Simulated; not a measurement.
# C₄H₅N: a spread of methods and bases, part 2 of 2

Gaussian basis; the settings change from run to run. The steps go on from the part before.

### 7 r2SCAN0/def2-TZVPD

This run has D3(BJ) dispersion, relativity set to scalar.

Contents of in.yaml:

```yaml
crystal:
  periodic: [false, false, false]
  atoms:
    - {symbol: C, position_ang: [-1.010598, -0.899364, -0.816110]}
    - {symbol: C, position_ang: [-0.062185, -0.228842, 0.081072]}
    - {symbol: N, position_ang: [0.431849, -0.631882, 1.192235]}
    - {symbol: C, position_ang: [1.180734, 0.700025, 1.216192]}
    - {symbol: C, position_ang: [0.679163, 1.132563, 0.068112]}
    - {symbol: H, position_ang: [-1.908587, -0.285273, -0.942203]}
    - {symbol: H, position_ang: [-1.284220, -1.874863, -0.413422]}
    - {symbol: H, position_ang: [-0.568648, -1.019288, -1.810885]}
    - {symbol: H, position_ang: [1.863646, 1.044064, 1.982368]}
    - {symbol: H, position_ang: [0.762042, 2.011558, -0.554459]}
basis:
  gaussian: {orbitals: def2-TZVPD}
hamiltonian: {xc: {name: r2SCAN0}, dispersion: d3bj, pseudopotentials: {relativity: scalar}}
output: {forces: true}
```

On the command line:

```console
> dft run in.yaml --threads 2 --pin off --events-out ev --progress --plain --max-ram 4352MiB
```

The log of the run (excerpt; [...] marks lines left out):

```text
Warning: the engine holds no damping parameters fitted to this dispersion correction and functional, so the run takes those fitted to r2scan0 beside the three-body term, which d3bj leaves out (hamiltonian.dispersion, under Limitations)
Functional definition: r2SCAN0
  name "r2SCAN0"
  cite "Bursch, Neugebauer, Ehlert & Grimme, J. Chem. Phys. 156, 134105 (2022) doi:10.1063/5.0086040"
  cite "Furness, Kaplan, Ning, Perdew & Sun, J. Phys. Chem. Lett. 11, 8208 (2020) doi:10.1021/acs.jpclett.0c02405"
  cite "Furness, Kaplan, Ning, Perdew & Sun, J. Phys. Chem. Lett. 11, 9248 (2020) doi:10.1021/acs.jpclett.0c03077"
  parent r2scan
[...]
1130 factors; their error is unknown
[...]
mean field -5716.00711709 eV, -210.0593871042 hartree, gradient 3.9e-5 eV, S^2 0.000000; 0 other end points of the search recorded, 0 dependent functions left out
[...]
reference -5716.00712784 eV, -210.0593874993 hartree; 18, 18 occupied and 212, 212 virtual orbitals, 1130 factors
Total energy: -5716.06275711 eV, -210.0614318371 hartree
Relativity: scalar
Atom 0 at    -1.010598    -0.899364    -0.816110 Å, force    -0.042105    -0.038948    -0.032144 eV/Å
Atom 1 at    -0.062185    -0.228842     0.081072 Å, force     0.123866    -0.024601     0.216567 eV/Å
Atom 2 at     0.431849    -0.631882     1.192235 Å, force    -0.086635     0.120518    -0.240073 eV/Å
Atom 3 at     1.180734     0.700025     1.216192 Å, force    -0.078617     0.046463    -0.160786 eV/Å
Atom 4 at     0.679163     1.132563     0.068112 Å, force     0.066856    -0.013255     0.114824 eV/Å
Atom 5 at    -1.908587    -0.285273    -0.942203 Å, force     0.136295    -0.078582     0.022021 eV/Å
Atom 6 at    -1.284220    -1.874863    -0.413422 Å, force     0.046542     0.146179    -0.051120 eV/Å
Atom 7 at    -0.568648    -1.019288    -1.810885 Å, force    -0.055059     0.025607     0.146726 eV/Å
Atom 8 at     1.863646     1.044064     1.982368 Å, force    -0.101900    -0.051560    -0.114596 eV/Å
Atom 9 at     0.762042     2.011558    -0.554459 Å, force    -0.009243    -0.131821     0.098581 eV/Å
Dipole moment:    -0.107115     0.277537    -0.402853 e Å
```

It took 10 s on 2 threads of Arm Neoverse V1, shared host; peak memory 0.56 GiB.

Largest force 0.282 eV/Å, dipole 2.41 D.

### 8 r2SCAN/ANO-RCC-VTZP

Set apart from the defaults: multiplicity 3, coordinates scaled by 1.25, density fitting with def2-universal-jkfit, D3(BJ) dispersion.

Contents of in.yaml:

```yaml
crystal:
  periodic: [false, false, false]
  atoms:
    - {symbol: C, position_ang: [-1.263247, -1.124205, -1.020137]}
    - {symbol: C, position_ang: [-0.077731, -0.286053, 0.101339]}
    - {symbol: N, position_ang: [0.539812, -0.789852, 1.490293]}
    - {symbol: C, position_ang: [1.475918, 0.875031, 1.520240]}
    - {symbol: C, position_ang: [0.848954, 1.415704, 0.085140]}
    - {symbol: H, position_ang: [-2.385733, -0.356591, -1.177754]}
    - {symbol: H, position_ang: [-1.605275, -2.343579, -0.516777]}
    - {symbol: H, position_ang: [-0.710810, -1.274110, -2.263606]}
    - {symbol: H, position_ang: [2.329558, 1.305081, 2.477960]}
    - {symbol: H, position_ang: [0.952552, 2.514448, -0.693074]}
basis:
  gaussian: {orbitals: ANO-RCC-VTZP, fitting: {mean_field: def2-universal-jkfit}}
magnetization: {spin_polarized: true, initial_magnetization: 2}
hamiltonian: {xc: {name: r2SCAN}, dispersion: d3bj}
output: {forces: true}
```

Launched as before.

The log of the run (excerpt; [...] marks lines left out):

```text
Warning: the engine holds no damping parameters fitted to this dispersion correction and functional, so the run takes those fitted to r2scan beside the three-body term, which d3bj leaves out (hamiltonian.dispersion, under Limitations)
Functional definition: r2SCAN
  name "r2SCAN"
  cite "Furness, Kaplan, Ning, Perdew & Sun, J. Phys. Chem. Lett. 11, 8208 (2020) doi:10.1021/acs.jpclett.0c02405"
  cite "Furness, Kaplan, Ning, Perdew & Sun, J. Phys. Chem. Lett. 11, 9248 (2020) doi:10.1021/acs.jpclett.0c03077"
  parent r2scan
[...]
467 factors; integrals over basis functions are off by at most 6.1e-1 eV
[...]
mean field -5705.77160375 eV, -209.6832389269 hartree, gradient 1.3e-5 eV, S^2 2.021701; 4 other end points of the search recorded, 0 dependent functions left out
[...]
reference -5705.77163008 eV, -209.6832398946 hartree; 19, 17 occupied and 201, 203 virtual orbitals, 467 factors
Total energy: -5705.82495879 eV, -209.6851996884 hartree
Relativity: scalar
Atom 0 at    -1.263247    -1.124205    -1.020137 Å, force    -0.346999    -0.038574    -0.495835 eV/Å
Atom 1 at    -0.077731    -0.286053     0.101339 Å, force     2.101708     0.822172     2.562228 eV/Å
Atom 2 at     0.539812    -0.789852     1.490293 Å, force    -0.006807     6.256577    -5.357131 eV/Å
Atom 3 at     1.475918     0.875031     1.520240 Å, force    -0.951807    -1.708941    -0.015806 eV/Å
Atom 4 at     0.848954     1.415704     0.085140 Å, force    -0.991406    -2.524466     0.620090 eV/Å
Atom 5 at    -2.385733    -0.356591    -1.177754 Å, force     3.748650    -2.455767     0.676150 eV/Å
Atom 6 at    -1.605275    -2.343579    -0.516777 Å, force     1.258411     4.108822    -1.533501 eV/Å
Atom 7 at    -0.710810    -1.274110    -2.263606 Å, force    -1.662964     0.508946     4.186040 eV/Å
Atom 8 at     2.329558     1.305081     2.477960 Å, force    -2.856100    -1.407150    -3.231507 eV/Å
Atom 9 at     0.952552     2.514448    -0.693074 Å, force    -0.292686    -3.561620     2.589271 eV/Å
Dipole moment:    -0.072292     0.337005    -0.399666 e Å
```

It took 29 s on 2 threads of Arm Neoverse V1, shared host.

Largest force 8.237 eV/Å, dipole 2.53 D, ⟨S²⟩ 2.022.

### 9 wB97/def2-SVP

Options: atoms shaken by 0.03 Å, the search for lower states set to off.

Contents of in.yaml:

```yaml
crystal:
  periodic: [false, false, false]
  atoms:
    - {symbol: C, position_ang: [-0.976486, -0.849204, -0.806937]}
    - {symbol: C, position_ang: [-0.102933, -0.224239, 0.034847]}
    - {symbol: N, position_ang: [0.462255, -0.612692, 1.123229]}
    - {symbol: C, position_ang: [1.177562, 0.677410, 1.256337]}
    - {symbol: C, position_ang: [0.676998, 1.140961, 0.041117]}
    - {symbol: H, position_ang: [-1.899465, -0.330755, -0.948913]}
    - {symbol: H, position_ang: [-1.346073, -1.804405, -0.480554]}
    - {symbol: H, position_ang: [-0.601884, -0.992086, -1.785516]}
    - {symbol: H, position_ang: [1.897216, 1.033672, 1.985613]}
    - {symbol: H, position_ang: [0.782658, 1.949492, -0.604127]}
basis:
  gaussian: {orbitals: def2-SVP}
hamiltonian: {xc: {name: wB97}}
scf: {lower_state_search: off}
output: {forces: true}
```

Same command.

The log of the run (excerpt; [...] marks lines left out):

```text
Functional definition: wB97
  name "wB97"
  cite "Chai & Head-Gordon, J. Chem. Phys. 128, 084106 (2008) doi:10.1063/1.2834918"
  cite "Becke, J. Chem. Phys. 107, 8554 (1997) doi:10.1063/1.475007"
[...]
  # The coefficients of nought are those of the uniform gas.
[...]
      + integral(e_c_pw_opposite_spin*poly(b97_u_opposite, 1, cos1, cos2, cos3, cos4))
[...]
1094 factors; their error is unknown
335 factors; integrals over basis functions are off by at most 1.5e-5 eV
[...]
mean field -5709.82187450 eV, -209.8320836316 hartree, gradient 4.7e-6 eV, S^2 0.000000; 0 other end points of the search recorded, 0 dependent functions left out
[...]
reference -5709.82186641 eV, -209.8320833343 hartree; 18, 18 occupied and 77, 77 virtual orbitals, 1094 factors
Total energy: -5709.82186641 eV, -209.8320833343 hartree
[...]
Atom 1 at    -0.102933    -0.224239     0.034847 Å, force     4.356830     2.681621     3.712985 eV/Å
Atom 2 at     0.462255    -0.612692     1.123229 Å, force    -0.902423    -1.443738     0.715685 eV/Å
Atom 3 at     1.177562     0.677410     1.256337 Å, force    -1.278121     1.504467    -4.308356 eV/Å
Atom 4 at     0.676998     1.140961     0.041117 Å, force     0.615293    -2.343322     3.784277 eV/Å
Atom 5 at    -1.899465    -0.330755    -0.948913 Å, force    -0.949638     1.244067    -0.165650 eV/Å
Atom 6 at    -1.346073    -1.804405    -0.480554 Å, force     0.263845    -1.017242     0.693908 eV/Å
Atom 7 at    -0.601884    -0.992086    -1.785516 Å, force     0.864749    -0.071783    -1.617442 eV/Å
Atom 8 at     1.897216     1.033672     1.985613 Å, force     0.097670    -0.117740     0.402783 eV/Å
Atom 9 at     0.782658     1.949492    -0.604127 Å, force     0.264870     1.902146    -1.242916 eV/Å
Dipole moment:    -0.130553     0.242487    -0.387350 e Å
Checks for a lower state left out: stability, starts, cluster_reference, orbital_swaps, neighbouring_geometries, increment
```

It took 3.1 s on 2 threads of Arm Neoverse V1, shared host.

Largest force 6.321 eV/Å, dipole 2.28 D.

### 10 B97M-V/x2c-TZVPPall

Set apart from the defaults: the search for lower states set to light.

Contents of in.yaml:

```yaml
crystal:
  periodic: [false, false, false]
  atoms:
    - {symbol: C, position_ang: [-1.010598, -0.899364, -0.816110]}
    - {symbol: C, position_ang: [-0.062185, -0.228842, 0.081072]}
    - {symbol: N, position_ang: [0.431849, -0.631882, 1.192235]}
    - {symbol: C, position_ang: [1.180734, 0.700025, 1.216192]}
    - {symbol: C, position_ang: [0.679163, 1.132563, 0.068112]}
    - {symbol: H, position_ang: [-1.908587, -0.285273, -0.942203]}
    - {symbol: H, position_ang: [-1.284220, -1.874863, -0.413422]}
    - {symbol: H, position_ang: [-0.568648, -1.019288, -1.810885]}
    - {symbol: H, position_ang: [1.863646, 1.044064, 1.982368]}
    - {symbol: H, position_ang: [0.762042, 2.011558, -0.554459]}
basis:
  gaussian: {orbitals: x2c-TZVPPall}
hamiltonian: {xc: {name: B97M-V}}
scf: {lower_state_search: light}
```

Launched as before.

The log of the run (excerpt; [...] marks lines left out):

```text
Functional definition: B97M-V
  name "B97M-V"
  cite "Mardirossian & Head-Gordon, J. Chem. Phys. 142, 074111 (2015) doi:10.1063/1.4907719"
  cite "Becke, J. Chem. Phys. 107, 8554 (1997) doi:10.1063/1.475007"
  cite "Vydrov & Van Voorhis, J. Chem. Phys. 133, 244103 (2010) doi:10.1063/1.3521275"
  # Of w^i u^j: cxij and so on, Table III.
[...]
  gx(w, u) = cx00 + cx01*u + cx02*u^2 + (cx10 + cx11*u)*w
  gss(w, u) = css00 + css02*u^2 + css10*w + (css32*w^3 + css42*w^4)*u^2
  gos(w, u) = cos00 + cos01*u + cos03*u^3 + cos10*w + cos32*w^3*u^2
[...]
      + integral(e_c_pw_mod_opposite_spin*gos(b97_w_opposite, b97_u_opposite)) + vv10(b, c)
1170 factors; their error is unknown
[...]
mean field -5720.30014581 eV, -210.2171530000 hartree, gradient 4.2e-5 eV, S^2 0.000000; 0 other end points of the search recorded, 0 dependent functions left out
reference -5720.30020212 eV, -210.2171550691 hartree; 18, 18 occupied and 207, 207 virtual orbitals, 1170 factors
Total energy: -5720.30020212 eV, -210.2171550691 hartree
Relativity: scalar
```

Run time: 11 s. Hardware: 2 threads of Arm Neoverse V1, shared host.

### 11 The runs in one table

```csv
level,charge,multiplicity,geometry,functions,energy (eV),time
LC-wPBE/cc-pVTZ,0,1,shaken,220,-5713.217,3.2 s
B3LYP5/cc-pVTZ-DK,0,1,relaxed,220,-5716.754,2.5 s
HF/def2-SVP,0,1,relaxed,95,-5674.550,0.85 s
wB97M-V/def2-TZVPP,0,3,relaxed,225,-5713.685,21 s
SPW92/cc-pVDZ,0,1,relaxed,95,-5664.365,3.8 s
r2SCAN0/def2-TZVPD,0,1,relaxed,230,-5716.063,10 s
r2SCAN/ANO-RCC-VTZP,0,3,scaled,220,-5705.825,29 s
wB97/def2-SVP,0,1,shaken,95,-5709.822,3.1 s
B97M-V/x2c-TZVPPall,0,1,relaxed,225,-5720.300,11 s
```

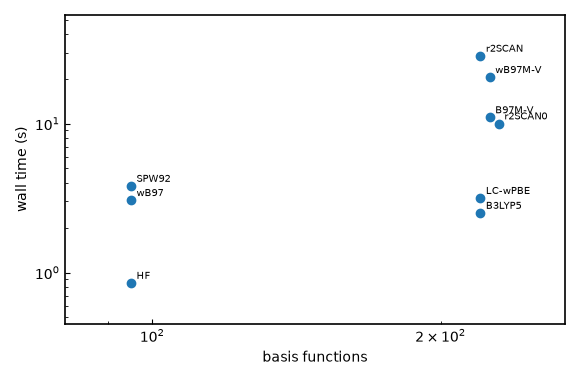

Wall time against the number of basis functions (shared host).

### 12 Outcome

What follows sums up all 2 parts.

```
                                         quantity                      value
                                             runs                          9
                                         quickest        HF/def2-SVP, 0.85 s
                                          slowest  r2SCAN/ANO-RCC-VTZP, 29 s
spread of total energies, same state and geometry                    55.9 eV
                  dipole, same state and geometry             2.16 to 2.50 D
```

In words: Run time spans a factor of 34, from HF/def2-SVP to r2SCAN/ANO-RCC-VTZP. The jobs differ in tasks and options as well as level. The totals spread over 56 eV; they can't be compared across methods or bases. At the PBE0-D4/def2-TZVP geometry and in the same state, runs without warnings or point charges leave forces up to 1.63 eV/Å (HF/def2-SVP), against 6.3 eV/Å where the atoms were moved. At that geometry and state the dipole changes by 16 % between the lowest and highest value.
